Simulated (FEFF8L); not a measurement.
# Ho: extended fine structure at the L₃ edge

Ho, hexagonal, space group P6₃/mmc (No. 194), with a = 3.577 Å and c = 5.616 Å. The EXAFS of the Ho atoms was computed with FEFF from the structure: scattering paths within 6.5 Å, amplitude factor 0.9. Left: the oscillations, weighted by k². Right: the size of their Fourier transform over k from 3 to 13 1/Å. Ticks at the foot mark the neighbours' distances.

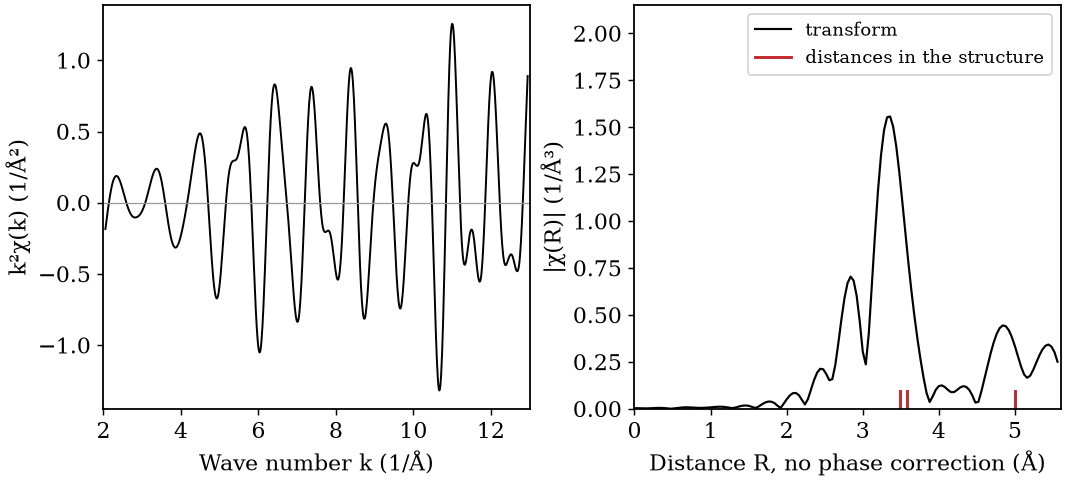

The nearest neighbours are six Ho at 3.49 Å, six Ho at 3.58 Å and six Ho at 4.99 Å. The transform's peaks needn't stand at these distances: no phase correction is made, shells interfere, scattering over several neighbours adds peaks of its own, and a heavy neighbour alone can give two peaks. The highest peak lies at 3.34 Å. The curves are for 20 K; the thermal damping follows a Debye model with 130 K, an assumed value. One Debye temperature serves for all pairs, so stiff bonds are damped too much and soft ones too little.

Run time: 3.5 s on 1 thread of Arm Neoverse V2, shared host (FEFF8L, EXAFS paths, Ho, core hole full).
